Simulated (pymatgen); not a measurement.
# Site occupancy in a powder pattern: As for V in VPbO₃

VPbO₃ (space group Pm3̄m, No. 221); a = 3.933 Å (computed by DFT). Kinematic patterns for Cu Kα radiation (1.5418 Å), with 10 %, 20 % and 40 % of the V atoms replaced at random by As. Each pattern is scaled to its strongest line.

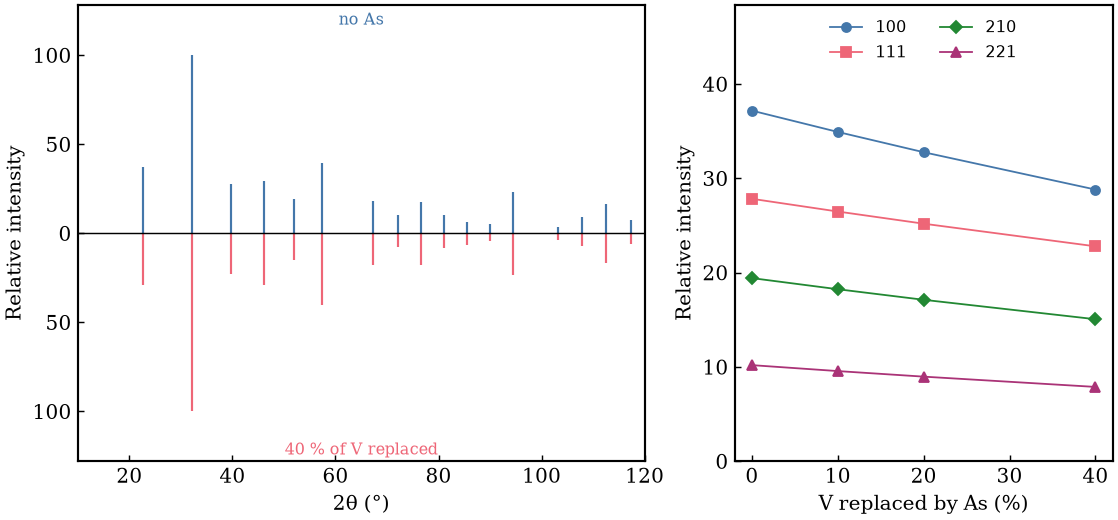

(100) at 22.61° changes most, from 37 % of the strongest line to 29 %. As has 33 electrons, V 23, so the site scatters X-rays more strongly, and lines in which it adds to or cancels the other atoms grow or fade. The cell was kept fixed, so the lines stay where they are; in a real solid solution the lattice constants would change too and shift them. The run says nothing on whether this crystal structure is the stable one.

Measured cost of the runs behind these results (pymatgen, X-ray powder pattern, VPbO3): 4 runs, 1.3 to 1.5 s each, on 1 thread of Arm Neoverse V2, shared host.
